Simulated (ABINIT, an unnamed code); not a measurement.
# A GW chain in ABINIT: SnS2 (P-3m1), part 2 of 3

Aim: the G0W0 gap of SnS2 (P-3m1) on PBE, step by step.

ABINIT 10.8.3; PBE and many-body steps on it, plane waves. Known limits of the many-body steps: not at the basis limit; no spin-orbit coupling; coarse k mesh.

So far. Step 2 (Ground state): The gap is indirect, with the least direct gap 0.44 eV higher.

**3. Bands along the symmetry lines**

Level of this step: DFT, PBE, plane waves, norm-conserving pseudopotentials (ABINIT).

Levels along a band path, at the cheap level, show where the edges lie and whether the meshes to come will hold them.

Contents of run.abi:

```
acell 3*1.0 Angstrom
rprim 
  3.645599877581 0.000000028408 0.000000000000
  -1.822799963392 3.157182091815 0.000000000000
  0.000000000000 0.000000000000 5.893400000000
ntypat 2
znucl 50 16
natom 3
typat 1 2 2
xred 
  -0.000000000000 0.000000000000 0.000000000000
  0.333333333333 0.666666666667 0.252241545298
  0.666666666667 0.333333333333 0.747758454702
pp_dirpath "pseudos"
pseudos "Sn.upf, S.upf"
ecut 38
iscf -2
irdden 1
kptopt 0
nkpt 75
kpt 
  0.00000000 0.00000000 0.00000000
  0.06250000 -0.00000000 0.00000000
  0.12500000 -0.00000001 0.00000000
  0.18750000 -0.00000001 0.00000000
  0.25000001 -0.00000001 0.00000000
  0.31250001 -0.00000001 0.00000000
  0.37500001 -0.00000002 0.00000000
  0.43750001 -0.00000002 0.00000000
  0.50000001 -0.00000002 0.00000000
  0.47916668 0.04166665 0.00000000
  0.45833334 0.08333331 0.00000000
  0.43750001 0.12499998 0.00000000
  0.41666667 0.16666665 0.00000000
  0.39583334 0.20833331 0.00000000
  0.37500001 0.24999998 0.00000000
  0.35416667 0.29166664 0.00000000
  0.33333334 0.33333331 0.00000000
  0.29166667 0.29166665 0.00000000
  0.25000000 0.24999998 0.00000000
  0.20833334 0.20833332 0.00000000
  0.16666667 0.16666665 0.00000000
  0.12500000 0.12499999 0.00000000
  0.08333334 0.08333333 0.00000000
  0.04166667 0.04166666 0.00000000
  0.00000000 0.00000000 0.00000000
  0.00000000 0.00000000 0.06250000
  0.00000000 0.00000000 0.12500000
  0.00000000 0.00000000 0.18750000
  0.00000000 0.00000000 0.25000000
  0.00000000 0.00000000 0.31250000
  0.00000000 0.00000000 0.37500000
  0.00000000 0.00000000 0.43750000
  0.00000000 0.00000000 0.50000000
  0.06250000 -0.00000000 0.50000000
  0.12500000 -0.00000001 0.50000000
  0.18750000 -0.00000001 0.50000000
  0.25000001 -0.00000001 0.50000000
  0.31250001 -0.00000001 0.50000000
  0.37500001 -0.00000002 0.50000000
  0.43750001 -0.00000002 0.50000000
  0.50000001 -0.00000002 0.50000000
  0.47916668 0.04166665 0.50000000
  0.45833334 0.08333331 0.50000000
  0.43750001 0.12499998 0.50000000
  0.41666667 0.16666665 0.50000000
  0.39583334 0.20833331 0.50000000
  0.37500001 0.24999998 0.50000000
  0.35416667 0.29166664 0.50000000
  0.33333334 0.33333331 0.50000000
  0.29166667 0.29166665 0.50000000
  0.25000000 0.24999998 0.50000000
  0.20833334 0.20833332 0.50000000
  0.16666667 0.16666665 0.50000000
  0.12500000 0.12499999 0.50000000
  0.08333334 0.08333333 0.50000000
  0.04166667 0.04166666 0.50000000
  0.00000000 0.00000000 0.50000000
  0.50000001 -0.00000002 0.50000000
  0.50000001 -0.00000002 0.43750000
  0.50000001 -0.00000002 0.37500000
  0.50000001 -0.00000002 0.31250000
  0.50000001 -0.00000002 0.25000000
  0.50000001 -0.00000002 0.18750000
  0.50000001 -0.00000002 0.12500000
  0.50000001 -0.00000002 0.06250000
  0.50000001 -0.00000002 0.00000000
  0.33333334 0.33333331 0.50000000
  0.33333334 0.33333331 0.43750000
  0.33333334 0.33333331 0.37500000
  0.33333334 0.33333331 0.31250000
  0.33333334 0.33333331 0.25000000
  0.33333334 0.33333331 0.18750000
  0.33333334 0.33333331 0.12500000
  0.33333334 0.33333331 0.06250000
  0.33333334 0.33333331 0.00000000
istwfk *1
nband 24
nbdbuf 2
tolwfr 1e-08
nstep 40
prtwf 0
prtvol 0
indata_prefix "in"
outdata_prefix "out"
tmpdata_prefix "tmp"
```

Command:

```bash
$ OMP_NUM_THREADS=1 mpirun -n 8 abinit run.abi > log
```

Numbers of over 12 decimals in the logs are rounded to 6 here.

What it wrote:

```text
.Version 10.8.3 of ABINIT. v10.8.2 released Aug 2026.

 Symmetries : space group P-3 m 1 (#164); Bravais hP (primitive hexag.)
[... echo of the input left out ...]
== DATASET  1 ==================================================================
-   mpi_nproc: 8, omp_nthreads: 1 (-1 if OMP is not activated)

--- !DatasetInfo
iteration_state: {dtset: 1, }
dimensions: {natom: 3, nkpt: 75, mband: 24, nsppol: 1, nspinor: 1, nspden: 1, mpw: 5185, }
cutoff_energies: {ecut:  38.0, pawecutdg:  -1.0, }
electrons: {nelect:   3.40000000E+01, charge:   0.00000000E+00, occopt:   1.00000000E+00, tsmear:   1.00000000E-02, }

 Real(R)+Recip(G) space primitive vectors, cartesian coordinates (Bohr,Bohr^-1):
 R(1)=  6.8891853  0.0000001  0.0000000  G(1)=  0.1451550  0.0838053  0.0000000
 R(2)= -3.4445927  5.9662095  0.0000000  G(2)= -0.0000000  0.1676106  0.0000000
 R(3)=  0.0000000  0.0000000 11.1369120  G(3)=  0.0000000  0.0000000  0.0897915
 Unit cell volume ucvol=  4.5775295E+02 bohr^3
 Angles (23,13,12)=  9.00000000E+01  9.00000000E+01  1.20000000E+02 degrees

 getcut: wavevector=  0.0000  0.0000  0.0000  ngfft=  40  40  64
         ecut(hartree)=     38.000   => boxcut(ratio)=   2.07090

--- Pseudopotential description ------------------------------------------------
- Sn Generated using ONCVPSP code by D. R. Hamann
- 50.00000  22.00000  171031                  znucl, zion, pspdat
12 -101130 2 -1 1628                          pspcod,pspxc,lmax,lloc,mmax
     nproj     2     2     2
  pspatm : epsatm=   27.31087254
         --- l  ekb(1:nproj) -->
             0    9.701792   -0.671203
             1    4.046855   -0.266328
             2   -2.346641   -0.600143
 pspatm: atomic psp has been read  and splines computed

- S Generated using ONCVPSP code by D. R. Hamann
- 16.00000   6.00000  220131                  znucl, zion, pspdat
12 -101130 2 -1 1148                          pspcod,pspxc,lmax,lloc,mmax
     nproj     2     2     2
  pspatm : epsatm=    9.04179067
         --- l  ekb(1:nproj) -->
[...]
pspatm: atomic psp has been read  and splines computed

--------------------------------------------------------------------------------

================================================================================
 prteigrs : about to open file out_EIG
 Non-SCF case, kpt    1 (  0.00000  0.00000  0.00000), residuals and eigenvalues=
  4.79E-09  2.70E-09  4.62E-09  2.79E-09  2.86E-09  3.48E-09  5.72E-09  3.57E-09
  4.23E-09  4.14E-09  3.80E-09  5.56E-09  2.27E-09  3.27E-09  2.52E-09  8.22E-09
  8.79E-09  5.65E-09  2.84E-09  1.88E-09  5.21E-09  9.91E-09  3.29E-08  3.23E-07
 -4.5655E+00 -2.9401E+00 -2.9401E+00 -2.9398E+00 -5.9583E-01 -5.9583E-01
 -5.9423E-01 -5.9325E-01 -5.9325E-01 -3.3108E-01 -2.5664E-01 -3.4532E-02
  1.5320E-01  1.5320E-01  1.6252E-01  1.6252E-01  1.7442E-01  2.4517E-01
[...]
Non-SCF case, kpt    2 (  0.06250 -0.00000  0.00000), residuals and eigenvalues=
[...]
Non-SCF case, kpt    3 (  0.12500 -0.00000  0.00000), residuals and eigenvalues=
[...]
Non-SCF case, kpt   74 (  0.33333  0.33333  0.06250), residuals and eigenvalues=
[...]
Non-SCF case, kpt   75 (  0.33333  0.33333  0.00000), residuals and eigenvalues=
[...]
4.5675E-02  4.5675E-02  5.7959E-02  1.2217E-01  1.2217E-01  2.4648E-01
  4.2709E-01  4.2709E-01  4.5783E-01  4.6667E-01  5.0571E-01  5.0571E-01

--- !ResultsGS
iteration_state: {dtset: 1, }
comment   : Summary of ground state results
lattice_vectors:
- [  6.8891853,   0.0000001,   0.0000000, ]
- [ -3.4445927,   5.9662095,   0.0000000, ]
- [  0.0000000,   0.0000000,  11.1369120, ]
lattice_lengths: [   6.88919,    6.88919,   11.13691, ]
lattice_angles: [ 90.000,  90.000, 120.000, ] # degrees, (23, 13, 12)
lattice_volume:   4.5775295E+02
convergence: {deltae:  0.000E+00, res2:  0.000E+00, residm:  9.996E-09, diffor:  0.000E+00, }
etotal    :  -2.43609114E+02
entropy   :   0.00000000E+00
fermie    :   1.74424017E-01
cartesian_stress_tensor: null
pressure_GPa: null
xred      :
- [  0.0000E+00,   0.0000E+00,   0.0000E+00, Sn]
- [  3.3333E-01,   6.6667E-01,   2.5224E-01,  S]
- [  6.6667E-01,   3.3333E-01,   7.4776E-01,  S]
cartesian_forces: null
force_length_stats: {min: null, max: null, mean: null, }

 Integrated electronic density in atomic spheres:
 ------------------------------------------------
 Atom  Sphere_radius  Integrated_density
[...]
================================================================================

 ----iterations are completed or convergence reached----

 Mean square residual over all n,k,spin=   50.344E-10; max=  99.959E-10
 reduced coordinates (array xred) for    3 atoms
[...]
0.333333333333      0.666666666667      0.252241545298
       0.666666666667      0.333333333333      0.747758454702

 cartesian coordinates (angstrom) at end:
    1      0.000000     0.000000     0.000000
    2     -1.6401e-08     2.104788     1.486560
    3      1.822800     1.052394     4.406840
 length scales=  1.889726125908  1.889726125908  1.889726125908 bohr
              =  1.000000000000  1.000000000000  1.000000000000 angstroms
 prteigrs : about to open file out_EIG
 Eigenvalues (hartree) for nkpt=  75  k points:
 kpt#   1, nband= 24, wtk=  1.00000, kpt=  0.0000  0.0000  0.0000 (reduced coord)
[...]
kpt#   2, nband= 24, wtk=  1.00000, kpt=  0.0625  0.0000  0.0000 (reduced coord)
[...]
kpt#   3, nband= 24, wtk=  1.00000, kpt=  0.1250 -0.0000  0.0000 (reduced coord)
[...]
kpt#  74, nband= 24, wtk=  1.00000, kpt=  0.3333  0.3333  0.0625 (reduced coord)
[...]
kpt#  75, nband= 24, wtk=  1.00000, kpt=  0.3333  0.3333  0.0000 (reduced coord)
[...]
-0.59226   -0.24074   -0.24074   -0.08687    0.04567    0.04567    0.05796    0.12217
   0.12217    0.24648    0.42709    0.42709    0.45783    0.46667    0.50571    0.50571

== END DATASET(S) ==============================================================
================================================================================

 -outvars: echo values of variables after computation  --------
            nband          24
             nkpt          75
          spgroup         164
 [... the other variables as echoed above ...]

 Calculation completed.
```

This step gave:

```
gap                        : 1.377 eV
k of the valence top       : 0.0833, 0.0833, 0
k of the conduction bottom : 0.5, 0, 0.3125
least direct gap           : 1.892 eV
```

The gap is 1.377 eV, −0.071 eV from the run before at this level.

Electronic bands along the path, in eV, zero at the top of the highest filled band:

| point | band 14 | band 15 | band 16 | band 17 | band 18 | band 19 | band 20 | band 21 |
| --- | --- | --- | --- | --- | --- | --- | --- | --- |
| Γ | -0.60 | -0.35 | -0.35 | -0.03 | 1.90 | 3.69 | 5.44 | 5.44 |
| M | -2.77 | -2.50 | -1.08 | -0.29 | 1.70 | 4.45 | 5.88 | 6.04 |
| K | -3.53 | -3.20 | -1.45 | -1.45 | 1.93 | 6.85 | 6.85 | 7.68 |
| Γ | -0.60 | -0.35 | -0.35 | -0.03 | 1.90 | 3.69 | 5.44 | 5.44 |
| A | -0.70 | -0.70 | -0.21 | -0.21 | 3.10 | 3.76 | 5.18 | 5.18 |
| L | -2.33 | -1.83 | -0.75 | -0.66 | 1.43 | 4.65 | 5.47 | 6.34 |
| H | -4.06 | -3.58 | -0.37 | -0.37 | 2.97 | 5.26 | 5.26 | 6.99 |
| A | -0.70 | -0.70 | -0.21 | -0.21 | 3.10 | 3.76 | 5.18 | 5.18 |
| jump to L | -2.33 | -1.83 | -0.75 | -0.66 | 1.43 | 4.65 | 5.47 | 6.34 |
| M | -2.77 | -2.50 | -1.08 | -0.29 | 1.70 | 4.45 | 5.88 | 6.04 |
| jump to H | -4.06 | -3.58 | -0.37 | -0.37 | 2.97 | 5.26 | 5.26 | 6.99 |
| K | -3.53 | -3.20 | -1.45 | -1.45 | 1.93 | 6.85 | 6.85 | 7.68 |

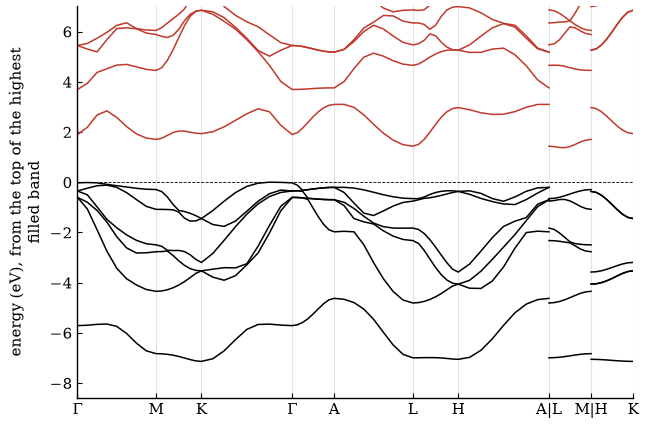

Electronic bands along the path; lines of filled and empty bands in two colours.

**4. Empty states on the mesh, 3×3×2 mesh, 156 bands**

The sums over transitions need many empty states on a uniform mesh; this step solves for them.

Contents of run.abi:

```
acell 3*1.0 Angstrom
rprim 
  3.645599877581 0.000000028408 0.000000000000
  -1.822799963392 3.157182091815 0.000000000000
  0.000000000000 0.000000000000 5.893400000000
ntypat 2
znucl 50 16
natom 3
typat 1 2 2
xred 
  -0.000000000000 0.000000000000 0.000000000000
  0.333333333333 0.666666666667 0.252241545298
  0.666666666667 0.333333333333 0.747758454702
pp_dirpath "pseudos"
pseudos "Sn.upf, S.upf"
ecut 38
ngkpt 3 3 2
nshiftk 1
shiftk 0 0 0
kptopt 1
chksymbreak 0
irdden 1
istwfk *1
nband 156
prtvol 0
optdriver 6
gwr_task "HDIAGO"
paral_kgb 0
occopt 1
indata_prefix "in"
outdata_prefix "out"
tmpdata_prefix "tmp"
```

What it wrote:

```text
[banner, memory and clock lines left out]
.Version 10.8.3 of ABINIT. v10.8.2 released Aug 2026.

 Symmetries : space group P-3 m 1 (#164); Bravais hP (primitive hexag.)
[... echo of the input left out ...]
== DATASET  1 ==================================================================
-   mpi_nproc: 8, omp_nthreads: 1 (-1 if OMP is not activated)

--- !DatasetInfo
iteration_state: {dtset: 1, }
dimensions: {natom: 3, nkpt: 6, mband: 156, nsppol: 1, nspinor: 1, nspden: 1, mpw: 5179, }
cutoff_energies: {ecut:  38.0, pawecutdg:  -1.0, }
electrons: {nelect:   3.40000000E+01, charge:   0.00000000E+00, occopt:   1.00000000E+00, tsmear:   1.00000000E-02, }

.Using double precision arithmetic; gwpc =  8

- Reading GS density from: in_DEN

--- Pseudopotential description ------------------------------------------------
- Sn Generated using ONCVPSP code by D. R. Hamann
- 50.00000  22.00000  171031                  znucl, zion, pspdat
12 -101130 2 -1 1628                          pspcod,pspxc,lmax,lloc,mmax
     nproj     2     2     2
  pspatm : epsatm=   27.31087254
         --- l  ekb(1:nproj) -->
             0    9.701792   -0.671203
             1    4.046855   -0.266328
             2   -2.346641   -0.600143
 pspatm: atomic psp has been read  and splines computed

- S Generated using ONCVPSP code by D. R. Hamann
- 16.00000   6.00000  220131                  znucl, zion, pspdat
12 -101130 2 -1 1148                          pspcod,pspxc,lmax,lloc,mmax
     nproj     2     2     2
  pspatm : epsatm=    9.04179067
         --- l  ekb(1:nproj) -->
             0    6.774234    0.542270
             1    3.022426    0.737017
             2   -5.033160   -1.531047
 pspatm: atomic psp has been read  and splines computed

   1.54341143E+03                                ecore*ucvol(ha*bohr**3)

 Total charge density [el/Bohr^3]
)     Maximum=    3.3217E+00  at reduced coord.    0.9500    0.9000    0.9844
)     Minimum=    1.3322E-03  at reduced coord.    0.0000    0.0000    0.5000
   Integrated=    3.4000E+01

 === KS gaps after direct diagonalization ===
 Indirect band gap semiconductor
 Fundamental gap:     1.876 (eV)
   VBM:     4.746 (eV) at k: [ 0.0000E+00,  0.0000E+00,  0.0000E+00]
   CBM:     6.622 (eV) at k: [ 3.3333E-01,  0.0000E+00,  5.0000E-01]
 Direct gap:         1.925 (eV) at k: [ 0.0000E+00,  0.0000E+00,  0.0000E+00]

== END DATASET(S) ==============================================================

 -outvars: echo values of variables after computation  --------
           etotal      0.0000000000E+00
            nband         156
             nkpt           6
          spgroup         164
 [... the other variables as echoed above ...]

 Calculation completed.
```

Numbers from this step:

```yaml
gap: 1.876 eV
k_of_the_valence_top: 0, 0, 0
k_of_the_conduction_bottom: 0.3333, 0, 0.5
least_direct_gap: 1.925 eV
k_points_computed: 6
lowest_point_of_the_top_converged_band_above_the_valence_top: 79.8344 eV
```

On this mesh the gap is 1.876 eV. The earlier step found 1.448 eV, so this mesh misses an edge.

**5. Screening, 3×3×2 mesh, 148 bands, screening to 149.7 eV**

The RPA dielectric matrix is built and inverted for each q.

This step: RPA screening on PBE, plane waves, norm-conserving pseudopotentials.

Edit run.abi of step 4 so:

```diff
@@ -21,10 +21,11 @@
 chksymbreak 0
-irdden 1
 istwfk *1
-nband 156
-prtvol 0
-optdriver 6
-gwr_task "HDIAGO"
-paral_kgb 0
 occopt 1
+irdwfk 1
+optdriver 3
+nband 148
+ecuteps 5.5
+inclvkb 2
+awtr 1
+symchi 1
 indata_prefix "in"
```

What it wrote:

```text
.Version 10.8.3 of ABINIT. v10.8.2 released Aug 2026.

 Symmetries : space group P-3 m 1 (#164); Bravais hP (primitive hexag.)
[... echo of the input left out ...]
== DATASET  1 ==================================================================
-   mpi_nproc: 8, omp_nthreads: 1 (-1 if OMP is not activated)

--- !DatasetInfo
iteration_state: {dtset: 1, }
dimensions: {natom: 3, nkpt: 6, mband: 148, nsppol: 1, nspinor: 1, nspden: 1, mpw: 5179, }
cutoff_energies: {ecut:  38.0, pawecutdg:  -1.0, }
electrons: {nelect:   3.40000000E+01, charge:   0.00000000E+00, occopt:   1.00000000E+00, tsmear:   1.00000000E-02, }

 SCREENING: Calculation of the susceptibility and dielectric matrices

 Based on a program developped by R.W. Godby, V. Olevano, G. Onida, and L. Reining.
 Incorporated in ABINIT by V. Olevano, G.-M. Rignanese, and M. Torrent.
.Using double precision arithmetic ; gwpc =  8

[... cell and pseudopotentials left out ...]
--------------------------------------------------------------------------------

 ==== K-mesh for the wavefunctions ====
 Number of points in the irreducible wedge :     6
[... list of points left out ...]
 Together with 12 symmetry operations and time-reversal symmetry
 yields    18 points in the full Brillouin Zone.

 ==== Q-mesh for the screening function ====
 Number of points in the irreducible wedge :     6
[... list of points left out ...]
 Together with 12 symmetry operations and time-reversal symmetry
 yields    18 points in the full Brillouin Zone.

 setmesh: FFT mesh size selected  =    24x   24x   45
          total number of points  =        25920

 vcoul_init : cutoff-mode = AUXILIARY_FUNCTION
 q-points for optical limit:   1
     1)      0.000010    0.000020    0.000030

- screening: taking advantage of time-reversal symmetry
- Maximum band index for partially occupied states nbvw = 17
- Remaining bands to be divided among processors   nbcw = 131
- Number of bands treated by each node ~16

 Number of electrons calculated from density =   34.0000; Expected =   34.0000
 average of density, n =  0.074276
 r_s =    1.4758
 omega_plasma =   26.2893 [eV]

 calculating chi0 at frequencies [eV] :
  1    0.000000E+00    0.000000E+00
  2    0.000000E+00    2.628933E+01

--------------------------------------------------------------------------------
  q-point number  1        q = ( 0.000000, 0.000000, 0.000000) [r.l.u.]
--------------------------------------------------------------------------------
[... chi0 elements left out ...]
 For q-point:  0.000010 0.000020 0.000030
  dielectric constant =  11.3857
  dielectric constant without local fields =  13.2591

  Average fulfillment of the sum rule on Im[epsilon] for q-point    1 :     68.54  [%]
[... wings left out ...]
  q-point number  2        q = ( 0.333333, 0.000000, 0.000000) [r.l.u.]
--------------------------------------------------------------------------------
[... chi0 elements left out ...]
  Average fulfillment of the sum rule on Im[epsilon] for q-point    2 :     72.88  [%]

 [... 4 further q-points ...]
```

This step gave:

| Item | Value |
| --- | --- |
| ε∞ with local fields, on this mesh, along the program's q direction | 11.39 |
| the same without local fields | 13.26 |
| plasma frequency | 26.29 eV |
| plane waves in the screening matrix | 287 |

Local fields lower ε∞ by 14 %. On a Γ-centred mesh this coarse the value itself is usually too large, while a short band sum pulls it down.

(Continued in part 3 of 3.)

[Paths, hosts, dates, memory and timing lines, banners, echoed tables and standing remarks are left out of the program output.]

[Logs are printed without paths, hosts, clocks, repeated set-up lines and the standing remarks that a program may print on its own settings, such as how far it seeks lower states.]

[Runs of the session that timed out or met a known fault of the program may be left out.]

[Hosts, paths, dates, database ids (printed as entryN), source tags and the programs' standing remarks are cut or masked in the printed files.]

[G0W0 gaps are taken among the corrected bands and points alone; a level outside them can change the order at an edge.]

[Where the unnamed code stands beside ABINIT at settings called matched, ABINIT's density can come from a denser mesh and the files from another edition; pairs whose starting gaps differed by over 0.03 eV were left out, so agreement reads better than it is.]
